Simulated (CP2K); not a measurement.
# HNCO (isocyanic acid) at B3LYP/def2-TZVPP

What is the energy change on altering one bond length of HNCO (isocyanic acid) at B3LYP/def2-TZVPP? 

Program for the calculation: CP2K 2026.2.

1 further run of the same task is left out (it didn't finish).

**Experimental background.**

Double ionization of gaseous HNCO, studied in an effusive jet by photoelectron–photoelectron coincidence at a photon energy of 40.8 eV, sets in at 32.2 ± 0.2 eV and peaks at 32.8 ± 0.3 eV [1]. The peak is reported as the vertical energy, and is therefore the figure to set beside a calculation at the neutral geometry. With the help of a calculation, the band is assigned to the ³A″ ground state of HNCO²⁺, formed by removing one electron each from the 2a″ and 9a′ orbitals [1]. The vertical triple ionization energy is 65 ± 1 eV, derived from spectral onsets in multi-electron coincidence measurements involving C 1s hole and core–valence states [1].

Infrared bands of the monomer isolated in solid argon at 10 K lie at 3511.5 cm⁻¹ (N–H stretch, in a region containing a Fermi resonance doublet), 770.0 cm⁻¹ (HNC bend) and 573.5 cm⁻¹ (NCO bend) [4]. The antisymmetric NCO stretch is at 2259.0 cm⁻¹ [3][4]. For the N–H stretch, anharmonicity places the observed fundamental well below the harmonic frequency, and the argon matrix lowers it by roughly a further 30 cm⁻¹ from the gas-phase position.

A pure HNCO multilayer on gold at 17 K, examined by reflection–absorption infrared spectroscopy, absorbs at 2240 cm⁻¹ (N=C=O asymmetric stretch) and at 3231, 3362 and 3554 cm⁻¹, all three assigned to N–H stretching [2]. These bands belong to the molecular solid and not to the free molecule; hydrogen bonding probably accounts for the two lower N–H positions. The 3554 cm⁻¹ band lies above that of the argon-isolated monomer, which is unusual for a hydrogen-bonded N–H stretch and makes its assignment doubtful.

Sources

[1] "Double and triple ionization of isocyanic acid" (2019, arXiv:1908.11441)
[2] "Hydrogenation at low temperatures does not always lead to saturation: the case of HNCO" (2015, arXiv:1502.03282)
[3] "Structure and IR Spectroscopic Properties of HNCO Complexes with SO2 Isolated in Solid Argon" (2021, doi:10.3390/molecules26216441)
[4] "Experimental FTIR-MI and Theoretical Studies of Isocyanic Acid Aggregates" (2023, doi:10.3390/molecules28031430)

This is context; the session makes no direct comparison.

### 1 Starting point

HNCO has 4 atoms, charge 0, and is taken as a singlet. SMILES: `N=C=O`. The shape is that of a PBE0-D4/def2-TZVP optimisation.

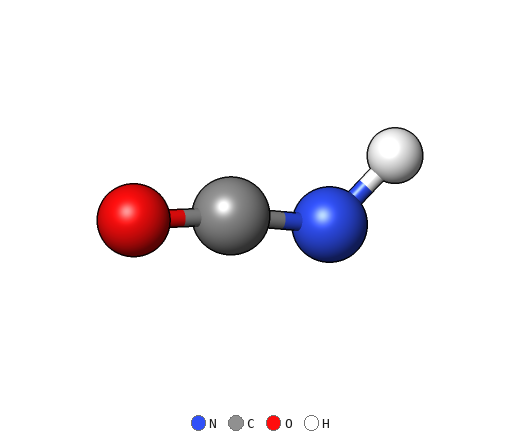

The structure, seen from a chosen angle (nitrogen blue, carbon grey, oxygen red, hydrogen white).

### 2 A single-point energy at B3LYP/def2-TZVPP

The input, gas.inp:

```
&GLOBAL
   PROJECT gas
   RUN_TYPE ENERGY
   PRINT_LEVEL MEDIUM
&END
&FORCE_EVAL
   METHOD Quickstep
   &DFT
      BASIS_SET_FILE_NAME ./def2_tzvpp.basis
      POTENTIAL_FILE_NAME POTENTIAL
      &QS
         METHOD GAPW
         EPS_DEFAULT 1.0E-10
      &END
      &MGRID
         CUTOFF 280
         REL_CUTOFF 50
         NGRIDS 4
      &END
      &POISSON
         PERIODIC NONE
         POISSON_SOLVER MULTIPOLE
      &END
      &SCF
         SCF_GUESS ATOMIC
         EPS_SCF 1.0E-07
         MAX_SCF 80
         ADDED_MOS 5
         &DIAGONALIZATION
            ALGORITHM STANDARD
         &END
         &MIXING
            METHOD DIRECT_P_MIXING
            ALPHA 0.4
         &END
      &END
      &XC
         &XC_FUNCTIONAL
            &HYB_GGA_XC_B3LYP
            &END
         &END
         &HF
            FRACTION 0.2
            &SCREENING
               EPS_SCHWARZ 1.0E-10
            &END
            &MEMORY
               MAX_MEMORY 1050
            &END
         &END
      &END
      &PRINT
         &MOMENTS
            PERIODIC F
            REFERENCE COM
            MAX_MOMENT 1
         &END
         &MO ON
            ENERGIES T
            OCCUPATION_NUMBERS T
            NDIGITS 6
            &EACH
               QS_SCF 0
            &END
            ADD_LAST NUMERIC
         &END
         &LOWDIN ON
         &END
         &HIRSHFELD OFF
         &END
      &END
   &END
   &SUBSYS
      &CELL
         ABC 9.9 8.1 7.8
         PERIODIC NONE
      &END
      &COORD
         N      5.476400     3.544200     3.497000
         C      4.509100     4.095800     3.966000
         O      3.509600     4.580200     4.303000
         H      6.390400     3.519800     3.912400
      &END
      &KIND N
         BASIS_SET def2-TZVPP
         POTENTIAL ALL
         LEBEDEV_GRID 194
         RADIAL_GRID 100
      &END
      &KIND C
         BASIS_SET def2-TZVPP
         POTENTIAL ALL
         LEBEDEV_GRID 194
         RADIAL_GRID 100
      &END
      &KIND O
         BASIS_SET def2-TZVPP
         POTENTIAL ALL
         LEBEDEV_GRID 194
         RADIAL_GRID 100
      &END
      &KIND H
         BASIS_SET def2-TZVPP
         POTENTIAL ALL
         LEBEDEV_GRID 194
         RADIAL_GRID 100
      &END
   &END
&END
```

Run with:

```bash
$ OMP_NUM_THREADS=1 cp2k.psmp -i gas.inp -o gas.out
```

Standard output:

```text
CP2K| version string:                                       CP2K version 2026.2
[...]
 GLOBAL| Method name                                                        CP2K
[...]
 GLOBAL| Run type                                                         ENERGY
[...]
 DFT| Spin restricted Kohn-Sham (RKS) calculation                            RKS
 DFT| Multiplicity                                                             1
[...]
 DFT| Charge                                                                   0
[...]
 FUNCTIONAL| HYB_GGA_XC_B3LYP:
[...]
 QS| Method:                                                                GAPW
[...]
 QS| Density cutoff [a.u.]:                                                140.0
[...]
 QS| Relative density cutoff [a.u.]:                                        25.0
[...]
                             - Atoms:                                          4
[...]
                             - Spherical basis functions:                    107
[...]
 Number of electrons:                                                         22
[...]
     1 P_Mix/Diag. 0.40E+00    8.8     0.41102107      -169.3178711159 -1.69E+02
[...]
    16 DIIS/Diag.  0.43E-06    1.2     0.00000009      -168.7591884184 -3.98E-13
  *** SCF run converged in    16 steps ***
[...]
  Overlap energy of the core charge distribution:               0.00001528126588
  Self energy of the core charge distribution:               -151.23291754897375
  Core Hamiltonian energy:                                    -20.49727813132672
  Hartree energy:                                              46.60433063820944
  Exchange-correlation energy:                                 -6.30374116771177
  Hartree-Fock Exchange energy:                                -4.06647710062800
[...]
                     Mulliken Population Analysis
 #  Atom  Element  Kind  Atomic population                           Net charge
       1     N        1          7.265932                             -0.265932
       2     C        2          5.741246                              0.258754
       3     O        3          8.194684                             -0.194684
       4     H        4          0.798138                              0.201862
 # Total charge                             22.000000                 -0.000000
[...]
  Dipole moment [Debye]
    X=  0.2025370E+01 Y= -0.2173469E+00 Z=  0.6444278E+00  Total=      2.1365043
 ENERGY| Total FORCE_EVAL ( QS ) energy [hartree]           -168.759188418365511
[...]
```

It took 28 s on 1 thread of Arm Neoverse V1, shared host; peak memory 0.5 GiB.

### 3 The distorted shape at the same level

The input, molecule.xyz:

```xyz
4

N     -0.591815    -0.361520    -0.921087
C     -1.559115     0.190080    -0.452087
O     -2.558615     0.674480    -0.115087
H      1.419000    -0.415200    -0.007200
```

The input, mol.inp:

```
&GLOBAL
    PROJECT mol
    RUN_TYPE ENERGY
    PRINT_LEVEL MEDIUM
&END GLOBAL

&FORCE_EVAL
    METHOD QS
    &DFT
        BASIS_SET_FILE_NAME ./def2_tzvpp.basis
        POTENTIAL_FILE_NAME POTENTIAL
        &QS
            METHOD GAPW
            EPS_DEFAULT 1.0E-10
        &END QS
        &MGRID
            CUTOFF 280
            REL_CUTOFF 50
            NGRIDS 4
        &END MGRID
        &POISSON
            PERIODIC NONE
            POISSON_SOLVER MULTIPOLE
        &END POISSON
        &SCF
            SCF_GUESS ATOMIC
            EPS_SCF 1.0E-07
            MAX_SCF 40
            &OT
                MINIMIZER CG
                PRECONDITIONER FULL_SINGLE_INVERSE
            &END OT
            &OUTER_SCF
                EPS_SCF 1.0E-07
                MAX_SCF 10
            &END OUTER_SCF
        &END SCF
        &XC
            &XC_FUNCTIONAL
                &HYB_GGA_XC_B3LYP
                &END HYB_GGA_XC_B3LYP
            &END XC_FUNCTIONAL
            &HF
                FRACTION 0.2
                &SCREENING
                    EPS_SCHWARZ 1.0E-10
                &END SCREENING
                &MEMORY
                    MAX_MEMORY 1050
                &END MEMORY
            &END HF
        &END XC
        &PRINT
            &MOMENTS
                PERIODIC F
                REFERENCE COM
                MAX_MOMENT 1
            &END MOMENTS
            &MO_CUBES
                NLUMO 3
                NHOMO -1
                WRITE_CUBE F
            &END MO_CUBES
            &LOWDIN ON
            &END LOWDIN
            &HIRSHFELD OFF
            &END HIRSHFELD
        &END PRINT
    &END DFT
    &SUBSYS
        &CELL
            ABC 11 8.1 7.9
            PERIODIC NONE
        &END CELL
        &TOPOLOGY
            COORD_FILE_NAME molecule.xyz
            COORD_FILE_FORMAT XYZ
            &CENTER_COORDINATES
            &END CENTER_COORDINATES
        &END TOPOLOGY
        &KIND N
            BASIS_SET def2-TZVPP
            POTENTIAL ALL
            LEBEDEV_GRID 194
            RADIAL_GRID 100
        &END KIND
        &KIND C
            BASIS_SET def2-TZVPP
            POTENTIAL ALL
            LEBEDEV_GRID 194
            RADIAL_GRID 100
        &END KIND
        &KIND O
            BASIS_SET def2-TZVPP
            POTENTIAL ALL
            LEBEDEV_GRID 194
            RADIAL_GRID 100
        &END KIND
        &KIND H
            BASIS_SET def2-TZVPP
            POTENTIAL ALL
            LEBEDEV_GRID 194
            RADIAL_GRID 100
        &END KIND
    &END SUBSYS
&END FORCE_EVAL
```

Run with:

```bash
$ OMP_NUM_THREADS=1 cp2k.psmp -i mol.inp -o mol.out
```

Standard output:

```text
CP2K| version string:                                       CP2K version 2026.2
[...]
 GLOBAL| Method name                                                        CP2K
[...]
 GLOBAL| Run type                                                         ENERGY
[...]
 DFT| Spin restricted Kohn-Sham (RKS) calculation                            RKS
 DFT| Multiplicity                                                             1
[...]
 DFT| Charge                                                                   0
[...]
 FUNCTIONAL| HYB_GGA_XC_B3LYP:
[...]
 QS| Method:                                                                GAPW
[...]
 QS| Density cutoff [a.u.]:                                                140.0
[...]
 QS| Relative density cutoff [a.u.]:                                        25.0
[...]
                             - Atoms:                                          4
[...]
                             - Spherical basis functions:                    107
[...]
 Number of electrons:                                                         22
[...]
     1 OT CG       0.80E-01    8.8     0.51020092      -158.9982756045 -1.59E+02
[...]
    22 OT CG       0.17E-02    1.3     0.00000007      -168.5672545221 -1.14E-13
  *** SCF run converged in    22 steps ***
[...]
  Overlap energy of the core charge distribution:               0.00001503204828
  Self energy of the core charge distribution:               -151.23291754897375
  Core Hamiltonian energy:                                    -20.90077088638715
  Hartree energy:                                              47.03201400372765
  Exchange-correlation energy:                                 -6.15267153283839
  Hartree-Fock Exchange energy:                                -4.01465255576150
[...]
                     Mulliken Population Analysis
 #  Atom  Element  Kind  Atomic population                           Net charge
       1     N        1          7.285204                             -0.285204
       2     C        2          5.749643                              0.250357
       3     O        3          8.167434                             -0.167434
       4     H        4          0.797719                              0.202281
 # Total charge                             22.000000                 -0.000000
[...]
  Dipole moment [Debye]
    X=  0.2160713E+01 Y= -0.3199734E-01 Z=  0.1031426E+01  Total=      2.3944824
[...]
 HOMO - LUMO gap [eV] :    2.272842
 ENERGY| Total FORCE_EVAL ( QS ) energy [hartree]           -168.567254522117338
[...]
```

It took 8.3 min on 1 thread of Arm Neoverse V1, shared host; peak memory 0.54 GiB.

### 4 Summary of results

Level: B3LYP/def2-TZVPP.

```
                                                         quantity          value
                                        first shape: total energy  -168.75919 Eh
                                       first shape: dipole moment         2.14 D
                                         first shape: HOMO energy       -8.57 eV
                                         first shape: LUMO energy       -0.11 eV
                                       first shape: HOMO–LUMO gap        8.46 eV
                                    distorted shape: total energy  -168.56725 Eh
                                   distorted shape: dipole moment         2.39 D
                                     distorted shape: HOMO energy       -8.34 eV
                                     distorted shape: LUMO energy       -6.07 eV
                                   distorted shape: HOMO–LUMO gap        2.27 eV
energy change with the N1–H4 bond stretched from 1.004 to 2.209 Å       5.223 eV
```

**Reading.** One bond (distorted shape) is far stretched, which a spin-restricted single reference describes badly; a broken-symmetry solution may lie lower. With the N1–H4 bond stretched from 1.004 to 2.209 Å the energy rises by 5.22 eV (120 kcal/mol). The first shape isn't relaxed at this level, so the change isn't measured from a minimum. A restricted reference can't describe the breaking bond well at this length.
